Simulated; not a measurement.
## The vacancy V_O (site 1) in NbPO5 (P4/nmm) at charge +1

How does the lattice of NbPO5 (P4/nmm) respond to V_O (site 1) at charge +1, and which states lie at the filling edge? The model is a cell of 56 host atoms with 1 O taken out.

Calculated with an electronic-structure code; plane-wave PAW DFT, PBEsol; relaxation and single points of a defect supercell at fixed charge in a uniform background.

### 1. Starting point

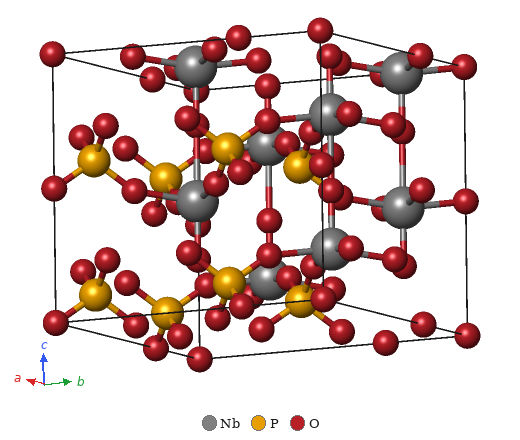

The cell as given, slightly off an axis (niobium grey, phosphorus orange, oxygen red). Bonds to atoms that aren't drawn are left out. Some periodic images of atoms are drawn too.

The cell holds 55 atoms: 8 Nb, 8 P and 39 O. Its edges and angles: a = 9.119 Å, b = 9.119 Å, c = 8.146 Å, α = 90.0°, β = 90.0°, γ = 90.0°. It derives from NbPO5 (space group P4/nmm). Nearest the centre at fractional (0.598, 0.402, 0.642): P34 at 1.54 Å, Nb30 at 1.98 Å, O37 at 2.50 Å, O40 at 2.50 Å, O54 at 2.52 Å, O53 at 2.78 Å, O51 at 2.78 Å, O16 at 2.82 Å. The cell carries charge +1.

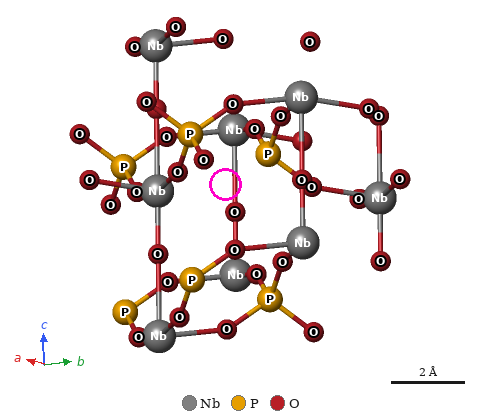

The atoms within 5 Å of the centre. A ring marks the centre wherever it is empty. Bonds to atoms that aren't drawn are left out.

Structure file:

```xyz
55
Lattice="6.4483 6.4483 0.0000 -6.4483 6.4483 0.0000 0.0000 0.0000 8.1461" Properties=species:S:1:pos:R:3 pbc="T T T"
Nb   -3.2242    6.4483    0.9018
Nb    3.2242    6.4483    0.9018
Nb    0.0000    3.2242    3.1712
Nb    0.0000    9.6725    3.1712
P     0.0000    0.0000    2.0365
P     0.0000    6.4483    2.0365
P    -3.2242    3.2242    2.0365
P     3.2242    3.2242    2.0365
O     0.0000    5.1904    2.9175
O     0.0000   11.6387    2.9175
O     0.0000    1.2580    2.9175
O     0.0000    7.7063    2.9175
O     0.0000    3.2242    0.8671
O     0.0000    9.6725    0.8671
O    -3.2242    6.4483    3.2059
O     3.2242    6.4483    3.2059
O    -1.9662    3.2242    2.9175
O    -1.9662    9.6725    2.9175
O     1.9662    3.2242    2.9175
O     1.9662    9.6725    2.9175
O    -5.1904    6.4483    1.1555
O     1.2580    6.4483    1.1555
O    -3.2242    8.4145    1.1555
O     3.2242    8.4145    1.1555
O    -3.2242    4.4821    1.1555
O     3.2242    4.4821    1.1555
O    -1.2580    6.4483    1.1555
O     5.1904    6.4483    1.1555
Nb   -3.2242    6.4483    4.9749
Nb    3.2242    6.4483    4.9749
Nb    0.0000    3.2242    7.2442
Nb    0.0000    9.6725    7.2442
P     0.0000    0.0000    6.1096
P     0.0000    6.4483    6.1096
P    -3.2242    3.2242    6.1096
P     3.2242    3.2242    6.1096
O     0.0000    5.1904    6.9906
O     0.0000   11.6387    6.9906
O     0.0000    1.2580    6.9906
O     0.0000    7.7063    6.9906
O     0.0000    3.2242    4.9402
O     0.0000    9.6725    4.9402
O    -3.2242    6.4483    7.2789
O     3.2242    6.4483    7.2789
O    -1.9662    3.2242    6.9906
O    -1.9662    9.6725    6.9906
O     1.9662    3.2242    6.9906
O     1.9662    9.6725    6.9906
O    -5.1904    6.4483    5.2285
O    -3.2242    8.4145    5.2285
O     3.2242    8.4145    5.2285
O    -3.2242    4.4821    5.2285
O     3.2242    4.4821    5.2285
O    -1.2580    6.4483    5.2285
O     5.1904    6.4483    5.2285
```

Known beforehand: the electronic dielectric constant, (4.22, 4.22, 4.06), and the static one, (14.19, 14.19, 7.81), computed on the host (DFPT, PBEsol).

The cell's shortest repeat is 8.1 Å.

The run is spin-polarised, with the moment locked to 1 μB.

### 2. Relaxation, PBEsol

Random displacements of about 0.05 Å break the site symmetry at the start, so that the relaxation can reach a distorted minimum if there is one. Forces are taken at the zone centre alone. The cell holds 1 electron fewer than the neutral one, with a uniform background that keeps it neutral on the whole. The electron count is odd, so at least one spin is unpaired; this run locks the moment at 1 μB.

qp1_M1.relax/input.yaml

```yaml
crystal:
  lattice:
    - [6.44834413, 6.44834413, 0.0]
    - [-6.44834413, 6.44834413, 0.0]
    - [0.0, 0.0, 4.0730385]
  atoms:
    - { symbol: Nb, position: [0.25, 0.75, 0.22141406] }
    - { symbol: Nb, position: [0.75, 0.25, 0.22141406] }
    - { symbol: Nb, position: [0.25, 0.25, 0.77858594] }
    - { symbol: Nb, position: [0.75, 0.75, 0.77858594] }
    - { symbol: P, position: [0.0, 0.0, 0.5] }
    - { symbol: P, position: [0.5, 0.5, 0.5] }
    - { symbol: P, position: [0.0, 0.5, 0.5] }
    - { symbol: P, position: [0.5, 0.0, 0.5] }
    - { symbol: O, position: [0.40245817, 0.40245817, 0.7163047] }
    - { symbol: O, position: [0.90245817, 0.90245817, 0.7163047] }
    - { symbol: O, position: [0.09754183, 0.09754183, 0.7163047] }
    - { symbol: O, position: [0.59754183, 0.59754183, 0.7163047] }
    - { symbol: O, position: [0.25, 0.25, 0.21289873] }
    - { symbol: O, position: [0.75, 0.75, 0.21289873] }
    - { symbol: O, position: [0.25, 0.75, 0.78710127] }
    - { symbol: O, position: [0.75, 0.25, 0.78710127] }
    - { symbol: O, position: [0.09754183, 0.40245817, 0.7163047] }
    - { symbol: O, position: [0.59754183, 0.90245817, 0.7163047] }
    - { symbol: O, position: [0.40245817, 0.09754183, 0.7163047] }
    - { symbol: O, position: [0.90245817, 0.59754183, 0.7163047] }
    - { symbol: O, position: [0.09754183, 0.90245817, 0.2836953] }
    - { symbol: O, position: [0.59754183, 0.40245817, 0.2836953] }
    - { symbol: O, position: [0.40245817, 0.90245817, 0.2836953] }
    - { symbol: O, position: [0.90245817, 0.40245817, 0.2836953] }
    - { symbol: O, position: [0.09754183, 0.59754183, 0.2836953] }
    - { symbol: O, position: [0.59754183, 0.09754183, 0.2836953] }
    - { symbol: O, position: [0.40245817, 0.59754183, 0.2836953] }
    - { symbol: O, position: [0.90245817, 0.09754183, 0.2836953] }
  supercell: [1, 1, 2]
  defects: [{ vacancy: 49 }]
total_charge: 1
basis:
  ecutwfc: 420
  xc_grid: 2
hamiltonian:
  xc: pbesol
kpoints:
  mp_grid: { grid: [1, 1, 1] }
magnetization:
  spin_polarized: true
  initial_magnetization: 1
  spin_locking: { lock_magnetization: hard }
scf:
  occupations: { method: fixed }
  max_iter: 80
output:
  forces: true
  charged_corrections: { epsilon: [4.22, 4.22, 4.06], static_epsilon: [14.19, 14.19, 7.81] }
relax:
  f_tol: 0.02
  max_steps: 80
  random_displacement: { amplitude: 0.05, seed: 8121 }
checkpoint:
  write: "../qp1_M1.relax.run"
  compress: false
  write_wavefunctions: true
  write_every: 100000
```

The run is started by

```console
dft run input.yaml --threads 4 --pin off --max-ram 6594MiB --backend cpu --events-out ev --progress --plain --runs-dir out
```

Numbers of over 12 decimals in the logs are rounded to 6 here.

Log:

```text
[... repeated set-up lines and file paths are left out, and long positions are rounded to six places ...]
Engine: dft, aarch64-unknown-linux-gnu
Pseudopotentials: kind: paw
Pseudopotential: Nb, paw, valence charge 13, recommended cutoff 420 eV (normal), Nb.paw
Pseudopotential: P, paw, valence charge 5, recommended cutoff 420 eV (normal), P.paw
Pseudopotential: O, paw, valence charge 6, recommended cutoff 420 eV (normal), O.paw
Functional definition: PBEsol
  exchange = pbesol_x
  correlation = pbesol_c
Crystal: 55 atoms, lattice volume = 677.446 Å³
Basis set: ecut = 420 eV, 13311 PW (Γ), exchange–correlation on 128×128×120 points (8 copies of the dense FFT grid, shifted against one another)
Bands: 244, of which v1, the nominal top of the filled ones, is band 189 counted from 1 (188 counted from 0)
Symmetry: 1 space group operations
k-points: 1
Non-local potential: Nb, projectors of the file, l = 0: 3, l = 1: 2, l = 2: 2, l = 3: 1
Non-local potential: P, projectors of the file, l = 0: 2, l = 1: 2, l = 2: 2
Non-local potential: O, projectors of the file, l = 0: 2, l = 1: 2, l = 2: 1
PAW form: soft (Blöchl's): semilocal exchange-correlation on the pseudo side does not see the compensation charge
PAW frozen core: Nb, regenerated for the run's functional, and the local potential with it (the file was generated under x = pbe(κ = 0.804, μ = 0.219515), c = pbe(β = 0.066725))
PAW frozen core: P, regenerated for the run's functional, and the local potential with it (the file was generated under x = pbe(κ = 0.804, μ = 0.219515), c = pbe(β = 0.066725))
PAW frozen core: O, regenerated for the run's functional, and the local potential with it (the file was generated under x = pbe(κ = 0.804, μ = 0.219515), c = pbe(β = 0.066725))
PAW one-centre angular grid: Nb, 590 points (default); XC on 64 Gauss nodes
PAW one-centre angular grid: P, 110 points (default); XC on 64 Gauss nodes
PAW one-centre angular grid: O, 110 points (default); XC on 64 Gauss nodes
Initial density: superposition of atomic densities (chi_scale 0.1, normalization cell, long waves kept (reshape's long-wave potential 0.19 eV rms))
Starting moments: Σ|m| = 1 μB on 55 of 55 sites
Initial wavefunctions: pseudopotential atomic-orbital guess
Functional: x = pbesol(κ = 0.804, μ = 0.123457), c = pbesol(β = 0.046)
SCF iter   1: F=—  HF=-63815.279333 eV  |F-HF|=—  |Δ(HF+E_count)|=         —  Δρ=5.46e-2 (↑5.32e-2 ↓5.46e-2)  dr2=7.28e1  dr2_m=1.61e-1  M=1.000 μB ∫|m|=1.048 μB  β_m=0.30  ethr=3.10e-3  ⟨swp⟩=5.0  Hψ=1592  notcnv=0  defer=104
preconditioner: auto → Resta (q_TF=auto, 2.474 Å⁻¹)  ε∞=4.3  [insulator: Δε(μ)=1.724 eV  Ē_g=13.832 eV  n_scr=162 (ndim 8)  ℏωp=25.2 eV  f_vac=0.003  ε∞_Penn≈4.3]
spin=Collinear: Resta preconditioning applied to the charge; magnetization (m = ρ↑ − ρ↓) channel mixes plain (no charge-response kernel on spin).
SCF iter   2: F=—  HF=-63800.515635 eV  |F-HF|=—  |Δ(HF+E_count)|=    1.48e1  Δρ=2.83e-2 (↑2.75e-2 ↓2.83e-2)  dr2=1.76e1  dr2_m=8.03e-2  M=1.000 μB ∫|m|=1.040 μB  β_m=0.41  ethr=3.10e-3  ⟨swp⟩=3.0  Hψ=828  notcnv=0  defer=106
SCF iter   3: F=—  HF=-63796.782299 eV  |F-HF|=—  |Δ(HF+E_count)|=    3.73e0  Δρ=1.32e-2 (↑1.30e-2 ↓1.32e-2)  dr2=2.82e0  dr2_m=2.35e-2  M=1.000 μB ∫|m|=1.054 μB  β_m=0.54  ethr=3.10e-3  ⟨swp⟩=2.0  Hψ=726  notcnv=0  defer=107
SCF iter   4: F=—  HF=-63796.474970 eV  |F-HF|=—  |Δ(HF+E_count)|=   3.07e-1  Δρ=4.67e-3 (↑4.67e-3 ↓4.63e-3)  dr2=3.92e-1  dr2_m=1.72e-3  M=1.000 μB ∫|m|=1.053 μB  β_m=0.56  ethr=7.48e-4  ⟨swp⟩=3.0  Hψ=682  notcnv=0  defer=107
SCF iter   5: F=—  HF=-63796.483805 eV  |F-HF|=—  |Δ(HF+E_count)|=   8.84e-3  Δρ=1.81e-3 (↑1.81e-3 ↓1.80e-3)  dr2=9.92e-2  dr2_m=1.69e-4  M=1.000 μB ∫|m|=1.052 μB  β_m=0.57  ethr=1.04e-4  ⟨swp⟩=3.0  Hψ=685  notcnv=0  defer=107
SCF iter   6: F=—  HF=-63796.497052 eV  |F-HF|=—  |Δ(HF+E_count)|=   1.32e-2  Δρ=8.90e-4 (↑8.90e-4 ↓8.80e-4)  dr2=2.31e-2  dr2_m=1.43e-5  M=1.000 μB ∫|m|=1.052 μB  β_m=0.54  ethr=2.63e-5  ⟨swp⟩=3.0  Hψ=704  notcnv=0  defer=107
SCF iter   7: F=—  HF=-63796.500584 eV  |F-HF|=—  |Δ(HF+E_count)|=   3.53e-3  Δρ=3.78e-4 (↑3.71e-4 ↓3.78e-4)  dr2=3.44e-3  dr2_m=7.62e-6  M=1.000 μB ∫|m|=1.052 μB  β_m=0.72  ethr=6.13e-6  ⟨swp⟩=2.5  Hψ=639  notcnv=0  defer=107
SCF iter   8: F=—  HF=-63796.505872 eV  |F-HF|=—  |Δ(HF+E_count)|=   5.29e-3  Δρ=2.10e-4 (↑2.08e-4 ↓2.10e-4)  dr2=1.17e-3  dr2_m=9.97e-7  M=1.000 μB ∫|m|=1.052 μB  β_m=0.60  ethr=9.12e-7  ⟨swp⟩=2.5  Hψ=735  notcnv=0  defer=107
SCF iter   9: F=—  HF=-63796.505953 eV  |F-HF|=—  |Δ(HF+E_count)|=   8.07e-5  Δρ=6.23e-5 (↑6.17e-5 ↓6.23e-5)  dr2=9.53e-5  dr2_m=3.96e-7  M=1.000 μB ∫|m|=1.052 μB  β_m=0.65  ethr=3.11e-7  ⟨swp⟩=3.0  Hψ=680  notcnv=0  defer=107
SCF iter  10: F=—  HF=-63796.505999 eV  |F-HF|=—  |Δ(HF+E_count)|=   4.65e-5  Δρ=2.90e-5 (↑2.90e-5 ↓2.89e-5)  dr2=2.10e-5  dr2_m=1.28e-7  M=1.000 μB ∫|m|=1.052 μB  β_m=0.70  ethr=2.53e-8  ⟨swp⟩=3.0  Hψ=695  notcnv=0  defer=107
SCF iter  11: F=-63796.506010 eV  HF=-63796.506012 eV  |F-HF|=2.16e-6  |Δ(HF+E_count)|=   1.30e-5  Δρ=1.89e-5 (↑1.86e-5 ↓1.89e-5)  dr2=9.99e-6  dr2_m=2.91e-8  M=1.000 μB ∫|m|=1.052 μB  ethr=2.65e-9  ⟨swp⟩=4.0  Hψ=1356  notcnv=0
SCF 1 converged in 11 iterations: F = -63796.506010 eV  dr2 = 9.99e-6
  greatest PAW one-centre occupation: 0.998 electrons in one spin orbital (limit 2), on the Nb atom at site 1 (counted from 0), in its partial waves of l = 0
relax step   1: F+E_penalty+E_count = -63796.50600991 eV  Δ(F+E_penalty+E_count) = +0.000e0 eV  max|allowed force component| = 4.717e0 eV/Å  Δτ_max = 0.0000 Å  (11 SCF iters, dr2 threshold 1.00e-5 eV, accepted)
[... the SCF cycles and remarks between the steps are left out from here to the last step ...]
relax step   2: F+E_penalty+E_count = -63798.37420545 eV  Δ(F+E_penalty+E_count) = -1.868e0 eV  max|allowed force component| = 2.711e0 eV/Å  Δτ_max = 0.1354 Å  (7 SCF iters, dr2 threshold 1.00e-4 eV, accepted)
relax step   3: F+E_penalty+E_count = -63799.17093447 eV  Δ(F+E_penalty+E_count) = -7.967e-1 eV  max|allowed force component| = 1.691e0 eV/Å  Δτ_max = 0.1960 Å  (7 SCF iters, dr2 threshold 1.00e-4 eV, accepted)
relax step   4: F+E_penalty+E_count = -63799.32385092 eV  Δ(F+E_penalty+E_count) = -1.529e-1 eV  max|allowed force component| = 7.284e-1 eV/Å  Δτ_max = 0.0567 Å  (6 SCF iters, dr2 threshold 1.00e-4 eV, accepted)
relax step   5: F+E_penalty+E_count = -63799.39117884 eV  Δ(F+E_penalty+E_count) = -6.733e-2 eV  max|allowed force component| = 2.281e-1 eV/Å  Δτ_max = 0.0725 Å  (6 SCF iters, dr2 threshold 9.85e-5 eV, accepted)
[...]
relax step   9: F+E_penalty+E_count = -63799.44052960 eV  Δ(F+E_penalty+E_count) = -1.056e-2 eV  max|allowed force component| = 7.373e-2 eV/Å  Δτ_max = 0.0487 Å  (10 SCF iters, accepted)
relax step  10: F+E_penalty+E_count = -63799.44418574 eV  Δ(F+E_penalty+E_count) = -3.656e-3 eV  max|allowed force component| = 3.586e-2 eV/Å  Δτ_max = 0.0500 Å  (8 SCF iters, dr2 threshold 1.34e-6 eV, accepted)
relax step  11: F+E_penalty+E_count = -63799.44438300 eV  Δ(F+E_penalty+E_count) = -1.973e-4 eV  max|allowed force component| = 2.904e-2 eV/Å  Δτ_max = 0.0201 Å  (8 SCF iters, accepted)
relax step  12: F+E_penalty+E_count = -63799.44413863 eV  Δ(F+E_penalty+E_count) = +2.444e-4 eV  max|allowed force component| = 5.125e-2 eV/Å  Δτ_max = 0.0118 Å  (8 SCF iters, rejected (line search))
SCF iter   1: F=—  HF=-63799.442743 eV  |F-HF|=—  |Δ(HF+E_count)|=         —  Δρ=3.30e-4 (↑3.14e-4 ↓3.30e-4)  dr2=1.01e-3  dr2_m=1.52e-4  M=1.000 μB ∫|m|=1.043 μB  β_m=0.30  ethr=2.41e-6  ⟨swp⟩=6.0  Hψ=1510  notcnv=0  defer=107
SCF iter   2: F=—  HF=-63799.442721 eV  |F-HF|=—  |Δ(HF+E_count)|=   2.27e-5  Δρ=2.31e-4 (↑2.22e-4 ↓2.31e-4)  dr2=4.50e-4  dr2_m=7.97e-5  M=1.000 μB ∫|m|=1.043 μB  β_m=0.58  ethr=2.69e-7  ⟨swp⟩=2.0  Hψ=585  notcnv=0  defer=107
SCF iter   3: F=—  HF=-63799.442787 eV  |F-HF|=—  |Δ(HF+E_count)|=   6.65e-5  Δρ=9.44e-5 (↑9.03e-5 ↓9.44e-5)  dr2=2.11e-4  dr2_m=3.84e-6  M=1.000 μB ∫|m|=1.043 μB  β_m=0.51  ethr=1.19e-7  ⟨swp⟩=2.5  Hψ=755  notcnv=0  defer=107
SCF iter   4: F=—  HF=-63799.442758 eV  |F-HF|=—  |Δ(HF+E_count)|=   2.92e-5  Δρ=1.85e-5 (↑1.85e-5 ↓1.76e-5)  dr2=6.98e-6  dr2_m=2.16e-7  M=1.000 μB ∫|m|=1.043 μB  β_m=0.60  ethr=5.58e-8  ⟨swp⟩=3.0  Hψ=677  notcnv=0  defer=101
SCF iter   5: F=—  HF=-63799.444616 eV  |F-HF|=—  |Δ(HF+E_count)|=   1.86e-3  Δρ=1.01e-5 (↑1.01e-5 ↓9.89e-6)  dr2=2.50e-6  dr2_m=4.55e-8  M=1.000 μB ∫|m|=1.043 μB  β_m=0.60  ethr=1.85e-9  ⟨swp⟩=3.0  Hψ=819  notcnv=0  defer=104
SCF iter   6: F=—  HF=-63799.444616 eV  |F-HF|=—  |Δ(HF+E_count)|=   1.74e-7  Δρ=3.94e-6 (↑3.94e-6 ↓3.87e-6)  dr2=3.78e-7  dr2_m=9.26e-9  M=1.000 μB ∫|m|=1.043 μB  β_m=0.62  ethr=6.64e-10  ⟨swp⟩=2.0  Hψ=645  notcnv=0  defer=104
SCF iter   7: F=—  HF=-63799.444616 eV  |F-HF|=—  |Δ(HF+E_count)|=   8.61e-8  Δρ=1.96e-6 (↑1.96e-6 ↓1.92e-6)  dr2=1.12e-7  dr2_m=1.32e-9  M=1.000 μB ∫|m|=1.043 μB  β_m=0.62  ethr=2.65e-11  ⟨swp⟩=5.0  Hψ=1485  notcnv=0
SCF iter   8: F=-63799.444616 eV  HF=-63799.444616 eV  |F-HF|=1.83e-9  |Δ(HF+E_count)|=   2.41e-8  Δρ=7.02e-7 (↑7.02e-7 ↓6.70e-7)  dr2=1.38e-8  dr2_m=1.61e-10  M=1.000 μB ∫|m|=1.043 μB  ethr=2.65e-11  ⟨swp⟩=4.0  Hψ=1178  notcnv=0
SCF 13 converged in 8 iterations: F = -63799.444616 eV  dr2 = 1.38e-8
relax step  13: F+E_penalty+E_count = -63799.44461646 eV  Δ(F+E_penalty+E_count) = -2.335e-4 eV  max|allowed force component| = 1.379e-2 eV/Å  Δτ_max = 0.0055 Å  (8 SCF iters, accepted)
NSCF: frozen V_eff on 1 k-points
the band table was solved once a step of the walk had ended and its energy, with any forces and stress, was formed, with the checks that follow a solve (2291 applications of the Hamiltonian). They found nothing against the state; [...]
SCF converged after 8 iterations
Stability checked in part: among states of this total moment the steps that led to this state did not find it unstable. No probe was made; neither looks for a lower state of another moment (fixed_total_moment; see scf.lower_state_search)
Magnetization: 1.0000 μB (189.0000 up, 188.0000 down)
Absolute magnetization: 1.0503 μB (∫|ρ↑−ρ↓|, with the PAW one-centre terms)
Spin contamination: 0.0020 ħ² per cell (⟨S²⟩ above its minimum at these occupations)
Per-site moments (μB) at R_I (Å): [(0.000925893, 0.724270), (0.00223295, 0.739917), (-6.065446665232608e-5, 0.723895), [... 52 left out ...]
Free energy (F): -63799.444616 eV
Harris-Foulkes:  -63799.444616 eV  (|F-HF|=1.83e-9)
Internal energy: -63799.444616 eV  (E = F + TS)
E sigma→0 (E₀):  -63799.444616 eV
Fermi energy:    6.265606 (↑ 6.265606, ↓ 5.512806) eV
--- Per-component energies (eV) ---
  E_band       = -2455.955694
  E_kinetic    = 10617.823976
  E_local      = -25775.318545  (includes V_loc(G=0)·N_el)
  E_nonlocal   = 3062.891484
  E_hartree    = 8891.092620
  E_xc         = -4715.924045
  E_vxc        = -5817.608435  (∫ρ·V_xc dr)
  E_paw        = -34518.310520  (= ΣΔE_a)
  E_vpaw       = -2326.026598  (= ΣTr[D̂ρ^β])
  E_aug_tail   = 0.096616  (compensation charges beyond the density's cutoff)
  E_ewald      = -21365.050870
  E_core_change = 3.254668  (= ΣΔE_core)
  E_smearing   = -0.000000  (= −TS)
  E_closure    = -0.000000  (closes the sum)
  E_deformation_potential = 14.126308  (in the stress; not in F)
  Σ components = -63799.444616   (vs F -63799.444616, Δ=0.00e0)
--- Forces (eV/Å), atoms counted from 1 ---
  atom   1  Nb     0.00065241     0.00290461     0.00215762
  atom   2  Nb    -0.00260602     0.00382939     0.00119449
  [... 9 atoms left out ...]
  atom  12  O      0.00150775     0.00094756    -0.00011679
  [... 3 atoms left out ...]
  atom  16  O      0.00436429    -0.00145248     0.00296933
  [... 13 atoms left out ...]
  atom  30  Nb    -0.00849265     0.00071717     0.00125338
  [... 3 atoms left out ...]
  atom  34  P      0.00416663     0.00055018    -0.00025993
  [... 2 atoms left out ...]
  atom  37  O     -0.00401898    -0.00110903    -0.00077275
  [... 2 atoms left out ...]
  atom  40  O     -0.00491414    -0.00063189     0.00036904
  [... 3 atoms left out ...]
  atom  44  O      0.00338934     0.00093256    -0.00044643
  [... 6 atoms left out ...]
  atom  51  O     -0.00001419    -0.00617571    -0.00064216
  [... 1 atom left out ...]
  atom  53  O      0.00080222     0.00329101     0.00009985
  atom  54  O      0.00835817     0.00216462    -0.00273712
  [... 1 atom left out ...]
  max |Σ_I F_I| component: 4.29e-5 eV/Å
--- Charged-cell corrections in eV (Makov–Payne, q = +1.000 e, ε = [14.190, 14.190, 7.810]) ---
  F (periodic)     = -63799.444616  (uncorrected; the corrections below are reported, never added to it)
  E_corr1          = +0.197623  (monopole, q²α_M/2ε̄L, of the cell on which ε is isotropic)
  F Makov-Payne    = -63799.246993  (F + E_corr1; no measured alignment; for a localised charge, not one spread in a band: unchecked)
  no potential alignment in this run, which stands beside a crystal: run the host's input off dft write-host-input, and read the two finished runs by dft place-levels (neither reads a slab, a wire or a sheet, whose cell leaves a vacuum)
--- Band table (eV) ---
  k-point 0 ↑: bands = ["-49.3332", "-49.2274", "-49.0606", "-49.0549", [... 236 left out ...] "15.4391", "15.5327", "15.6222", "15.6977"]
  k-point 0 ↓: bands = ["-49.3299", "-49.2136", "-49.0497", "-49.0483", [... 236 left out ...] "15.4569", "15.5818", "15.6259", "15.7031"]
--- Relaxed structure (13 steps of the walk, 10 accepted, 0 SCFs on fresh bases) ---
  F+E_penalty+E_count = -63799.44461646 eV   max|allowed force component| = 1.379e-2 eV/Å
  atoms:
    - { symbol: Nb, position: [0.249653, 0.750191, 0.107297] }
    - { symbol: Nb, position: [0.746359, 0.253485, 0.106564] }
    [... 9 atoms left out ...]
    - { symbol: O, position: [0.597436, 0.597441, 0.362264] }
    [... 3 atoms left out ...]
    - { symbol: O, position: [0.723451, 0.276287, 0.417874] }
    [... 13 atoms left out ...]
    - { symbol: Nb, position: [0.762445, 0.236737, 0.623631] }
    [... 3 atoms left out ...]
    - { symbol: P, position: [0.502613, 0.496290, 0.746287] }
    [... 2 atoms left out ...]
    - { symbol: O, position: [0.414027, 0.389696, 0.851997] }
    [... 2 atoms left out ...]
    - { symbol: O, position: [0.609303, 0.587113, 0.850162] }
    [... 3 atoms left out ...]
    - { symbol: O, position: [0.731680, 0.268240, 0.887604] }
    [... 6 atoms left out ...]
    - { symbol: O, position: [0.896332, 0.404160, 0.653304] }
    [... 1 atom left out ...]
    - { symbol: O, position: [0.594781, 0.103606, 0.653743] }
    - { symbol: O, position: [0.404740, 0.593218, 0.639987] }
    [... 1 atom left out ...]
```

The job ended after 79 s (4 threads of Arm Neoverse V2, shared host; peak memory 1.3 GiB).

(Part 1 of 2 ends here.)

[Logs are printed without paths, hosts, clocks, repeated set-up lines and the standing remarks that a program may print on its own settings, such as how far it seeks lower states.]

[Hosts, paths, dates, database ids (printed as entryN), source tags and the programs' standing remarks are cut or masked in the printed files.]

[A defect's name tells the site on which it was built; relaxed atoms can leave that site.]

[For some hosts the program warned that the k-mesh of the response run may be too coarse for force constants and the static dielectric constant; such warnings are not shown here.]
